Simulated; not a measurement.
## The substitutional impurity I_C in SiC (F-43m) at charge −1

Wanted: the geometry of I_C at charge −1 in SiC (F-43m), and the states that it brings. We take a cell of 54 host atoms with 1 C taken out and 1 I put in.

Method: plane-wave PAW DFT, r2SCAN; relaxation and single points of a defect supercell at fixed charge in a uniform background.

## 1. Set-up

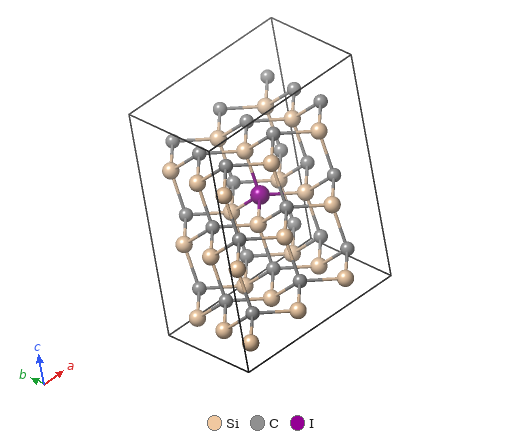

The cell as given, slightly off an axis (silicon light orange, carbon grey, iodine purple).

The cell holds 54 atoms: 27 Si, 26 C and 1 I. Its edges and angles: a = 9.242 Å, b = 9.242 Å, c = 9.242 Å, α = 60.0°, β = 60.0°, γ = 60.0°. It derives from SiC (space group F-43m). Nearest the centre at fractional (0.417, 0.417, 0.417): I28 at 0.00 Å, Si29 at 1.89 Å, Si33 at 1.89 Å, Si45 at 1.89 Å, Si27 at 1.89 Å, C46 at 3.08 Å, C34 at 3.08 Å, C16 at 3.08 Å. The cell carries charge −1.

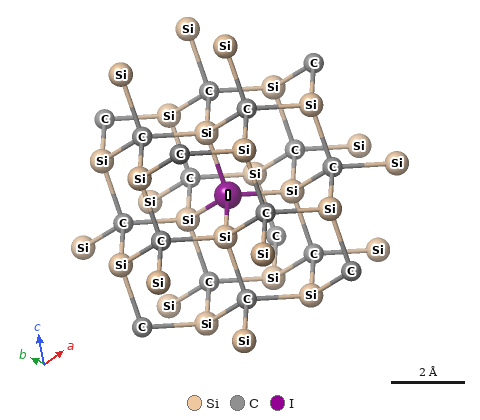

The atoms within 5 Å of the centre.

Screening for the image-charge correction: ε∞ = 7.06, ε0 = 10.43, computed on the host (DFPT, PBEsol, on the r2SCAN cell), and a cell off the functional's own equilibrium shifts the ionic part.

The cell's shortest repeat is 9.2 Å.

The total moment is held at 2 μB.

## 2. Relaxing the atoms, r2SCAN

Each atom starts 0.05 Å or so off its site in a random direction: a symmetric start keeps its symmetry, and would miss off-centre moves and Jahn–Teller distortions. Forces are taken on a 2×2×2 shifted mesh. The cell holds 1 electron more than the neutral one, with a uniform background that keeps it neutral on the whole. The moment is locked at 2 μB to get this spin state; other moments, where tried, are runs of their own.

Contents of qm1_M2.relax/input.yaml:

```yaml
crystal:
  lattice:
    - [0.0, 6.53488873, 6.53488873]
    - [6.53488873, 0.0, 6.53488873]
    - [6.53488873, 6.53488873, 0.0]
  atoms:
    - { symbol: Si, position: [0.0, 0.0, 0.0] }
    - { symbol: C, position: [0.08333333, 0.08333333, 0.08333333] }
    - { symbol: Si, position: [0.0, 0.0, 0.33333333] }
    - { symbol: C, position: [0.08333333, 0.08333333, 0.41666667] }
    - { symbol: Si, position: [0.0, 0.0, 0.66666667] }
    - { symbol: C, position: [0.08333333, 0.08333333, 0.75] }
    - { symbol: Si, position: [0.0, 0.33333333, 0.0] }
    - { symbol: C, position: [0.08333333, 0.41666667, 0.08333333] }
    - { symbol: Si, position: [0.0, 0.33333333, 0.33333333] }
    - { symbol: C, position: [0.08333333, 0.41666667, 0.41666667] }
    - { symbol: Si, position: [0.0, 0.33333333, 0.66666667] }
    - { symbol: C, position: [0.08333333, 0.41666667, 0.75] }
    - { symbol: Si, position: [0.0, 0.66666667, 0.0] }
    - { symbol: C, position: [0.08333333, 0.75, 0.08333333] }
    - { symbol: Si, position: [0.0, 0.66666667, 0.33333333] }
    - { symbol: C, position: [0.08333333, 0.75, 0.41666667] }
    - { symbol: Si, position: [0.0, 0.66666667, 0.66666667] }
    - { symbol: C, position: [0.08333333, 0.75, 0.75] }
    - { symbol: Si, position: [0.33333333, 0.0, 0.0] }
    - { symbol: C, position: [0.41666667, 0.08333333, 0.08333333] }
    - { symbol: Si, position: [0.33333333, 0.0, 0.33333333] }
    - { symbol: C, position: [0.41666667, 0.08333333, 0.41666667] }
    - { symbol: Si, position: [0.33333333, 0.0, 0.66666667] }
    - { symbol: C, position: [0.41666667, 0.08333333, 0.75] }
    - { symbol: Si, position: [0.33333333, 0.33333333, 0.0] }
    - { symbol: C, position: [0.41666667, 0.41666667, 0.08333333] }
    - { symbol: Si, position: [0.33333333, 0.33333333, 0.33333333] }
    - { symbol: I, position: [0.41666667, 0.41666667, 0.41666667] }
    - { symbol: Si, position: [0.33333333, 0.33333333, 0.66666667] }
    - { symbol: C, position: [0.41666667, 0.41666667, 0.75] }
    - { symbol: Si, position: [0.33333333, 0.66666667, 0.0] }
    - { symbol: C, position: [0.41666667, 0.75, 0.08333333] }
    - { symbol: Si, position: [0.33333333, 0.66666667, 0.33333333] }
    - { symbol: C, position: [0.41666667, 0.75, 0.41666667] }
    - { symbol: Si, position: [0.33333333, 0.66666667, 0.66666667] }
    - { symbol: C, position: [0.41666667, 0.75, 0.75] }
    - { symbol: Si, position: [0.66666667, 0.0, 0.0] }
    - { symbol: C, position: [0.75, 0.08333333, 0.08333333] }
    - { symbol: Si, position: [0.66666667, 0.0, 0.33333333] }
    - { symbol: C, position: [0.75, 0.08333333, 0.41666667] }
    - { symbol: Si, position: [0.66666667, 0.0, 0.66666667] }
    - { symbol: C, position: [0.75, 0.08333333, 0.75] }
    - { symbol: Si, position: [0.66666667, 0.33333333, 0.0] }
    - { symbol: C, position: [0.75, 0.41666667, 0.08333333] }
    - { symbol: Si, position: [0.66666667, 0.33333333, 0.33333333] }
    - { symbol: C, position: [0.75, 0.41666667, 0.41666667] }
    - { symbol: Si, position: [0.66666667, 0.33333333, 0.66666667] }
    - { symbol: C, position: [0.75, 0.41666667, 0.75] }
    - { symbol: Si, position: [0.66666667, 0.66666667, 0.0] }
    - { symbol: C, position: [0.75, 0.75, 0.08333333] }
    - { symbol: Si, position: [0.66666667, 0.66666667, 0.33333333] }
    - { symbol: C, position: [0.75, 0.75, 0.41666667] }
    - { symbol: Si, position: [0.66666667, 0.66666667, 0.66666667] }
    - { symbol: C, position: [0.75, 0.75, 0.75] }
  host:
    repeats: [3, 3, 3]
    atoms:
      - { symbol: Si, position: [0.0, 0.0, 0.0] }
      - { symbol: C, position: [0.25, 0.25, 0.25] }
total_charge: -1
basis:
  ecutwfc: 500
  xc_grid: 2
hamiltonian:
  xc: r2scan
  pseudopotentials: { kind: paw, paw: { folder: soft_1 } }
kpoints:
  mp_grid: { grid: [2, 2, 2], shift: [0.5, 0.5, 0.5] }
magnetization:
  spin_polarized: true
  initial_magnetization: 2
  spin_locking: { lock_magnetization: hard }
scf:
  occupations: { method: fixed }
  max_iter: 80
output:
  forces: true
  charged_corrections:
    epsilon: 7.06
    static_epsilon: 10.43
    defect_position: [0.416667, 0.416667, 0.416667]
relax:
  f_tol: 0.02
  max_steps: 80
  random_displacement: { amplitude: 0.05, seed: 899 }
checkpoint:
  write: "../qm1_M2.relax.run"
  compress: false
  write_wavefunctions: true
  write_every: 100000
```

On the command line:

```bash
dft run input.yaml --threads 4 --pin off --max-ram 7536MiB --backend cpu --events-out ev --progress --plain --runs-dir out
```

Numbers of over 12 decimals in the logs are rounded to 6 here.

The program printed:

```text
[... repeated set-up lines and file paths are left out, and long positions are rounded to six places ...]
Warning: This run holds its total moment fixed (magnetization.spin_locking.lock_magnetization: hard) and mixes its density by anderson or broyden (scf.mixing.algorithm, typed or taken by auto). [...]
Engine: dft, aarch64-unknown-linux-gnu
Pseudopotentials: kind: paw
Pseudopotential: Si, paw, valence charge 4, recommended cutoff 500 eV (meta_gga), soft_1/Si.paw
Pseudopotential: C, paw, valence charge 4, recommended cutoff 500 eV (meta_gga), soft_1/C.paw
Pseudopotential: I, paw, valence charge 17, recommended cutoff 500 eV (meta_gga), soft_1/I.paw
Functional definition: r2SCAN
  parameter k0 = 0.174
  parameter k1 = 0.065
  parameter a1 = 4.9479
  exchange = r2scan_x(k0 = k0, k1 = k1, a1 = a1)
  correlation = r2scan_c
Crystal: 54 atoms, lattice volume = 558.142 Å³
Basis set: ecut = 500 eV, 14163 PW (Γ), exchange–correlation on 144×144×144 points (8 copies of the dense FFT grid, shifted against one another)
Bands: 170, of which v1, the nominal top of the filled ones, is band 115 counted from 1 (114 counted from 0)
Symmetry: 1 space group operations
k-points: 4 of 8 (time reversal used)
Non-local potential: Si, projectors of the file, l = 0: 2, l = 1: 2, l = 2: 1
Non-local potential: C, projectors of the file, l = 0: 2, l = 1: 2, l = 2: 1
Non-local potential: I, projectors of the file, l = 0: 2, l = 1: 2, l = 2: 2, l = 3: 1
PAW form: soft (Blöchl's): semilocal exchange-correlation on the pseudo side does not see the compensation charge
PAW frozen core: Si, regenerated for the run's functional (the file was generated under x = pbe(κ = 0.804, μ = 0.219515), c = pbe(β = 0.066725))
PAW frozen core: C, regenerated for the run's functional (the file was generated under x = pbe(κ = 0.804, μ = 0.219515), c = pbe(β = 0.066725))
PAW frozen core: I, regenerated for the run's functional (the file was generated under x = pbe(κ = 0.804, μ = 0.219515), c = pbe(β = 0.066725))
PAW one-centre angular grid: Si, 302 points (default); XC on 160 Gauss nodes
PAW one-centre angular grid: C, 302 points (default); XC on 219 of its mesh's 2255 points in the sphere
PAW one-centre angular grid: I, 590 points (default); XC on 160 Gauss nodes
Initial density: superposition of atomic densities (chi_scale 0.1, normalization cell, long waves kept (reshape's long-wave potential 0.15 eV rms))
Starting moments: Σ|m| = 2 μB on 54 of 54 sites
Initial wavefunctions: pseudopotential atomic-orbital guess
Functional: x = r2scan, c = r2scan; τ floored in thin density (d = 2e-4 eV/Å³)
SCF iter   1: F=—  HF=-31341.346332 eV  |F-HF|=—  |Δ(HF+E_count)|=         —  Δρ=7.31e-2 (↑7.12e-2 ↓7.31e-2)  dr2=1.75e2  dr2_τ=3.76e0  dr2_m=1.32e-2  M=2.000 μB ∫|m|=2.000 μB  β_m=1.20  ethr=3.10e-3  ⟨swp⟩=5.8  Hψ=4730  notcnv=0  defer=404
preconditioner: auto → Resta (q_TF=auto, 2.354 Å⁻¹)  ε∞=3.9  [insulator: Δε(μ)=0.070 eV  Ē_g=13.743 eV  n_scr=112 (ndim 8)  ℏωp=23.3 eV  f_vac=0.000  ε∞_Penn≈3.9]
spin=Collinear: Resta preconditioning applied to the charge; magnetization (m = ρ↑ − ρ↓) channel mixes plain (no charge-response kernel on spin).
SCF iter   2: F=—  HF=-31308.571025 eV  |F-HF|=—  |Δ(HF+E_count)|=    3.28e1  Δρ=4.23e-2 (↑4.21e-2 ↓4.23e-2)  dr2=5.55e1  dr2_τ=1.93e-1  dr2_m=7.76e-3  M=2.000 μB ∫|m|=2.014 μB  β_m=1.20  ethr=3.10e-3  ⟨swp⟩=5.0  Hψ=2451  notcnv=0  defer=418  κ⁻¹=1.0e0(r=1)
SCF iter   3: F=—  HF=-31297.923636 eV  |F-HF|=—  |Δ(HF+E_count)|=    1.06e1  Δρ=1.64e-2 (↑1.64e-2 ↓1.60e-2)  dr2=4.47e0  dr2_τ=1.89e-2  dr2_m=6.46e-3  M=2.000 μB ∫|m|=2.039 μB  β_m=1.20  ethr=3.10e-3  ⟨swp⟩=6.0  Hψ=3100  notcnv=0  defer=410  κ⁻¹=4.9e-2(r=2)
SCF iter   4: F=—  HF=-31298.173804 eV  |F-HF|=—  |Δ(HF+E_count)|=   2.50e-1  Δρ=1.15e-2 (↑1.15e-2 ↓1.15e-2)  dr2=2.02e0  dr2_τ=8.11e-3  dr2_m=2.21e-4  M=2.000 μB ∫|m|=2.028 μB  β_m=1.20  ethr=1.94e-3  ⟨swp⟩=2.6  Hψ=1449  notcnv=0  defer=422  κ⁻¹=6.1e-3(r=3)
SCF iter   5: F=—  HF=-31298.489896 eV  |F-HF|=—  |Δ(HF+E_count)|=   3.16e-1  Δρ=3.07e-3 (↑3.07e-3 ↓2.99e-3)  dr2=2.24e-1  dr2_τ=9.78e-4  dr2_m=2.12e-3  M=2.000 μB ∫|m|=2.032 μB  β_m=1.20  ethr=8.78e-4  ⟨swp⟩=4.4  Hψ=1938  notcnv=0  defer=424  κ⁻¹=1.9e-4(r=4)
SCF iter   6: F=—  HF=-31298.502121 eV  |F-HF|=—  |Δ(HF+E_count)|=   1.22e-2  Δρ=1.80e-3 (↑1.80e-3 ↓1.72e-3)  dr2=5.16e-2  dr2_τ=3.96e-4  dr2_m=1.04e-3  M=2.000 μB ∫|m|=2.033 μB  β_m=1.20  ethr=9.74e-5  ⟨swp⟩=5.0  Hψ=2282  notcnv=0  defer=424  κ⁻¹=1.2e-4(r=5)
SCF iter   7: F=—  HF=-31298.506798 eV  |F-HF|=—  |Δ(HF+E_count)|=   4.68e-3  Δρ=5.08e-4 (↑5.08e-4 ↓5.06e-4)  dr2=3.64e-3  dr2_τ=2.98e-5  dr2_m=7.76e-5  M=2.000 μB ∫|m|=2.029 μB  β_m=1.20  ethr=2.24e-5  ⟨swp⟩=4.0  Hψ=2010  notcnv=0  defer=424  κ⁻¹=2.7e-5(r=6)
SCF iter   8: F=—  HF=-31298.507644 eV  |F-HF|=—  |Δ(HF+E_count)|=   8.45e-4  Δρ=3.27e-4 (↑3.27e-4 ↓3.18e-4)  dr2=1.55e-3  dr2_τ=8.07e-6  dr2_m=1.33e-5  M=2.000 μB ∫|m|=2.028 μB  β_m=1.20  ethr=1.58e-6  ⟨swp⟩=3.1  Hψ=2172  notcnv=0  defer=424  κ⁻¹=5.2e-6(r=7)
SCF iter   9: F=—  HF=-31298.508037 eV  |F-HF|=—  |Δ(HF+E_count)|=   3.93e-4  Δρ=9.70e-5 (↑8.55e-5 ↓9.70e-5)  dr2=1.11e-4  dr2_τ=7.37e-7  dr2_m=8.52e-6  M=2.000 μB ∫|m|=2.029 μB  β_m=1.20  ethr=6.72e-7  ⟨swp⟩=3.0  Hψ=1881  notcnv=0  defer=424  κ⁻¹=7.1e-7(r=8)
SCF iter  10: F=—  HF=-31298.508143 eV  |F-HF|=—  |Δ(HF+E_count)|=   1.06e-4  Δρ=3.62e-5 (↑3.62e-5 ↓3.52e-5)  dr2=2.48e-5  dr2_τ=1.27e-7  dr2_m=8.90e-7  M=2.000 μB ∫|m|=2.029 μB  β_m=1.20  ethr=4.82e-8  ⟨swp⟩=3.1  Hψ=1866  notcnv=0  defer=424  κ⁻¹=3.5e-7(r=8)
SCF iter  11: F=—  HF=-31298.508149 eV  |F-HF|=—  |Δ(HF+E_count)|=   6.34e-6  Δρ=1.85e-5 (↑1.84e-5 ↓1.85e-5)  dr2=6.22e-6  dr2_τ=2.38e-8  dr2_m=5.45e-8  M=2.000 μB ∫|m|=2.029 μB  β_m=1.20  ethr=4.35e-9  ⟨swp⟩=6.2  Hψ=4741  notcnv=0  κ⁻¹=1.5e-6(r=8)
SCF iter  12: F=—  HF=-31298.508150 eV  |F-HF|=—  |Δ(HF+E_count)|=   6.92e-7  Δρ=7.74e-6 (↑7.34e-6 ↓7.74e-6)  dr2=9.59e-7  dr2_τ=4.78e-9  dr2_m=3.50e-8  M=2.000 μB ∫|m|=2.029 μB  β_m=1.20  ethr=2.71e-9  ⟨swp⟩=4.8  Hψ=4082  notcnv=0  κ⁻¹=2.8e-7(r=8)
SCF iter  13: F=-31298.508150 eV  HF=-31298.508150 eV  |F-HF|=3.12e-8  |Δ(HF+E_count)|=   2.86e-7  Δρ=3.98e-6 (↑3.80e-6 ↓3.98e-6)  dr2=2.79e-7  dr2_τ=1.20e-9  dr2_m=4.69e-9  M=2.000 μB ∫|m|=2.029 μB  ethr=4.17e-10  ⟨swp⟩=4.2  Hψ=3209  notcnv=0
SCF 1 converged in 13 iterations: F = -31298.508150 eV  dr2 = 2.79e-7
  greatest PAW one-centre occupation: 1.000 electrons in one spin orbital (limit 2), on the I atom at site 27 (counted from 0), in its partial waves of l = 2
[...]
SCF iter   2: F=—  HF=-31319.458487 eV  |F-HF|=—  |Δ(HF+E_count)|=   2.20e-5  Δρ=6.47e-5 (↑6.47e-5 ↓6.40e-5)  dr2=1.59e-4  dr2_τ=9.37e-8  dr2_m=6.95e-8  M=2.000 μB ∫|m|=2.098 μB  β_m=1.20  ethr=1.59e-7  ⟨swp⟩=2.0  Hψ=1644  notcnv=0  defer=423  κ⁻¹=1.0e0(r=1)
SCF iter   3: F=—  HF=-31319.458458 eV  |F-HF|=—  |Δ(HF+E_count)|=   2.86e-5  Δρ=2.76e-5 (↑2.70e-5 ↓2.76e-5)  dr2=2.05e-5  dr2_τ=2.98e-8  dr2_m=2.29e-8  M=2.000 μB ∫|m|=2.098 μB  β_m=1.20  ethr=6.93e-8  ⟨swp⟩=2.0  Hψ=1473  notcnv=0  defer=409  κ⁻¹=1.7e-1(r=2)
SCF iter   4: F=—  HF=-31319.458224 eV  |F-HF|=—  |Δ(HF+E_count)|=   2.34e-4  Δρ=1.16e-5 (↑1.11e-5 ↓1.16e-5)  dr2=2.64e-6  dr2_τ=7.37e-9  dr2_m=8.56e-9  M=2.000 μB ∫|m|=2.098 μB  β_m=1.20  ethr=8.91e-9  ⟨swp⟩=2.0  Hψ=1628  notcnv=0  defer=397  κ⁻¹=4.1e-3(r=3)
SCF iter   5: F=—  HF=-31319.458225 eV  |F-HF|=—  |Δ(HF+E_count)|=   6.27e-7  Δρ=4.39e-6 (↑4.39e-6 ↓4.23e-6)  dr2=2.99e-7  dr2_τ=1.31e-9  dr2_m=4.82e-9  M=2.000 μB ∫|m|=2.098 μB  β_m=1.20  ethr=1.15e-9  ⟨swp⟩=2.1  Hψ=1881  notcnv=0  defer=397  κ⁻¹=4.2e-4(r=4)
SCF iter   6: F=—  HF=-31319.458225 eV  |F-HF|=—  |Δ(HF+E_count)|=   1.37e-7  Δρ=1.91e-6 (↑1.91e-6 ↓1.90e-6)  dr2=6.65e-8  dr2_τ=2.65e-10  dr2_m=1.00e-9  M=2.000 μB ∫|m|=2.098 μB  β_m=1.20  ethr=4.35e-11  ⟨swp⟩=4.4  Hψ=3899  notcnv=0  κ⁻¹=2.1e-4(r=5)
SCF iter   7: F=—  HF=-31319.458225 eV  |F-HF|=—  |Δ(HF+E_count)|=   1.86e-8  Δρ=7.52e-7 (↑7.02e-7 ↓7.52e-7)  dr2=8.51e-9  dr2_τ=4.58e-11  dr2_m=4.14e-10  M=2.000 μB ∫|m|=2.098 μB  β_m=1.20  ethr=2.89e-11  ⟨swp⟩=4.0  Hψ=3208  notcnv=0  κ⁻¹=3.6e-5(r=6)
SCF iter   8: F=-31319.458225 eV  HF=-31319.458225 eV  |F-HF|=4.18e-10  |Δ(HF+E_count)|=   7.05e-9  Δρ=3.35e-7 (↑3.23e-7 ↓3.35e-7)  dr2=2.12e-9  dr2_τ=9.72e-12  dr2_m=2.64e-11  M=2.000 μB ∫|m|=2.098 μB  ethr=3.70e-12  ⟨swp⟩=4.0  Hψ=3009  notcnv=0
SCF 7 converged in 8 iterations: F = -31319.458225 eV  dr2 = 2.12e-9
relax step   7: F+E_penalty+E_count = -31319.45822515 eV  Δ(F+E_penalty+E_count) = -5.195e-4 eV  max|allowed force component| = 5.219e-3 eV/Å  Δτ_max = 0.0024 Å  (8 SCF iters, accepted)
NSCF: frozen V_eff on 4 k-points
the band table was solved once a step of the walk had ended and its energy, with any forces and stress, was formed, with the checks that follow a solve (8200 applications of the Hamiltonian). They found nothing against the state; [...]
iter 1 solved again at ethr=1.00e-12 eV; its pass at ethr=3.10e-3 eV (dr2=2.12e-9 eV) is discarded
SCF iter   1: F=—  HF=-31319.458225 eV  |F-HF|=—  |Δ(HF+E_count)|=         —  Δρ=3.34e-7 (↑3.23e-7 ↓3.34e-7)  dr2=2.11e-9  dr2_τ=9.69e-12  dr2_m=2.63e-11  M=2.000 μB ∫|m|=2.098 μB  β_m=1.20  ethr=1.00e-12  ⟨swp⟩=2.0  Hψ=4651  notcnv=0
SCF iter   2: F=-31319.458225 eV  HF=-31319.458225 eV  |F-HF|=3.78e-10  |Δ(HF+E_count)|=  4.11e-10  Δρ=2.43e-7 (↑2.42e-7 ↓2.43e-7)  dr2=1.13e-9  dr2_τ=4.17e-12  dr2_m=3.09e-12  M=2.000 μB ∫|m|=2.098 μB  ethr=1.00e-12  ⟨swp⟩=2.0  Hψ=2272  notcnv=0
SCF 8 converged in 2 iterations: F = -31319.458225 eV  dr2 = 1.13e-9
NSCF: frozen V_eff on 4 k-points
the band table was solved once a step of the walk had ended and its energy, with any forces and stress, was formed, with the checks that follow a solve (5111 applications of the Hamiltonian). They found nothing against the state; [...]
SCF converged after 2 iterations
Stability not checked: this state was not tested for a lower state beside it, because the mixer in use, unlike msr1, does not test its closes by its own steps (another_mixer; see scf.mixing.algorithm and scf.lower_state_search)
Magnetization: 2.0000 μB (116.0000 up, 114.0000 down)
Absolute magnetization: 2.1014 μB (∫|ρ↑−ρ↓|, with the PAW one-centre terms)
Spin contamination: 0.0374 ħ² per cell (⟨S²⟩ above its minimum at these occupations)
Per-site moments (μB) at R_I (Å): [(0.00285162, 0.766173), (0.014010, 0.766173), (0.013075, 0.775498), [... 51 left out ...]
Free energy (F): -31319.458225 eV
Harris-Foulkes:  -31319.458225 eV  (|F-HF|=3.78e-10)
Internal energy: -31319.458225 eV  (E = F + TS)
E sigma→0 (E₀):  -31319.458225 eV
Fermi energy:    12.288708 (↑ 12.288708, ↓ 11.969796) eV
--- Per-component energies (eV) ---
  E_band       = 455.831407
  E_kinetic    = 3744.199782
  E_local      = -4578.297670  (includes V_loc(G=0)·N_el)
  E_nonlocal   = 1291.402199
  E_hartree    = 1854.300380
  E_xc         = -2818.515247
  E_vxc        = -3273.034630  (∫ρ·V_xc dr)
  E_paw        = -21445.550599  (= ΣΔE_a)
  E_vpaw       = -590.963337  (= ΣTr[D̂ρ^β])
  E_aug_tail   = -0.000179  (compensation charges beyond the density's cutoff)
  E_vtau       = 153.924132  (kinetic-family band-sum trace: ∫τ·v_τ [+ j·A + Jᵃ·Aᵃ] dr)
  E_ewald      = -9364.362168
  E_core_change = -2.634724  (= ΣΔE_core)
  E_smearing   = -0.000000  (= −TS)
  E_closure    = 0.000000  (closes the sum)
  E_deformation_potential = -18.683905  (in the stress; not in F)
  Σ components = -31319.458225   (vs F -31319.458225, Δ=0.00e0)
--- Forces (eV/Å), atoms counted from 1 ---
  atom   1  Si     0.00015003     0.00006242    -0.00007417
  atom   2  C     -0.00015915     0.00027686     0.00009300
  [... 9 atoms left out ...]
  atom  12  C     -0.00012175    -0.00075860     0.00070953
  [... 3 atoms left out ...]
  atom  16  C      0.00057124     0.00017822     0.00120438
  [... 10 atoms left out ...]
  atom  27  Si     0.00287191     0.00194670     0.00384005
  atom  28  I      0.00006718    -0.00294280     0.00147621
  atom  29  Si    -0.00502723    -0.00377520     0.00464231
  atom  30  C      0.00101606     0.00018458     0.00123269
  [... 2 atoms left out ...]
  atom  33  Si    -0.00133308     0.00087009    -0.00242860
  atom  34  C      0.00151137    -0.00078516     0.00166912
  [... 10 atoms left out ...]
  atom  45  Si     0.00446947    -0.00521426    -0.00475743
  atom  46  C     -0.00183470     0.00161251     0.00146148
  [... 8 atoms left out ...]
  max |Σ_I F_I| component: 5.18e-4 eV/Å
--- Charged-cell corrections in eV (Makov–Payne, q = -1.000 e, ε = 10.430) ---
  F (periodic)     = -31319.458225  (uncorrected; the corrections below are reported, never added to it)
  E_corr1          = +0.242156  (monopole, q²α_M/2εL)
  F Makov-Payne    = -31319.216069  (F + E_corr1; no measured alignment; for a localised charge, not one spread in a band: unchecked)
  no potential alignment in this run, which stands beside a crystal: run the host's input off dft write-host-input, and read the two finished runs by dft place-levels (neither reads a slab, a wire or a sheet, whose cell leaves a vacuum)
--- Band table (eV; the first three rows and the last of 8) ---
  k-point 0 ↑: bands = ["-36.7274", "-36.7271", "-36.7254", "-36.7108", [... 162 left out ...] "18.8576", "18.8577", "18.8874", "18.9655"]
  k-point 1 ↑: bands = ["-36.7274", "-36.7271", "-36.7254", "-36.7108", [... 162 left out ...] "18.6793", "18.6812", "18.7659", "18.8294"]
  [... further k-points left out ...]
--- Relaxed structure (7 steps of the walk, 7 accepted, 0 SCFs on fresh bases) ---
  F+E_penalty+E_count = -31319.45822515 eV   max|allowed force component| = 5.219e-3 eV/Å
  atoms:
    - { symbol: Si, position: [7.34158399302473e-5, 0.000456, -0.000723] }
    - { symbol: C, position: [0.082135, 0.082489, 0.081330] }
    [... 9 atoms left out ...]
    - { symbol: C, position: [0.076192, 0.419291, 0.752563] }
    [... 3 atoms left out ...]
    - { symbol: C, position: [0.076217, 0.753739, 0.418097] }
    [... 10 atoms left out ...]
    - { symbol: Si, position: [0.307414, 0.307822, 0.306623] }
    - { symbol: I, position: [0.416730, 0.416947, 0.415909] }
    - { symbol: Si, position: [0.308064, 0.308482, 0.742358] }
    - { symbol: C, position: [0.419005, 0.419389, 0.752606] }
    [... 2 atoms left out ...]
    - { symbol: Si, position: [0.308167, 0.743294, 0.307358] }
    - { symbol: C, position: [0.418997, 0.753789, 0.418197] }
    [... 10 atoms left out ...]
    - { symbol: Si, position: [0.743215, 0.308463, 0.307259] }
    - { symbol: C, position: [0.753398, 0.419404, 0.418216] }
    [... 8 atoms left out ...]
```

The job ended after 8 min (4 threads of Arm Neoverse V1, shared host; peak memory 3.4 GiB).

[end of part 1 of 2]

[Logs are printed without paths, hosts, clocks, repeated set-up lines and the standing remarks that a program may print on its own settings, such as how far it seeks lower states.]

[Hosts, paths, dates, database ids (printed as entryN), source tags and the programs' standing remarks are cut or masked in the printed files.]

[A defect's name tells the site on which it was built; relaxed atoms can leave that site.]

[For some hosts the program warned that the k-mesh of the response run may be too coarse for force constants and the static dielectric constant; such warnings are not shown here.]
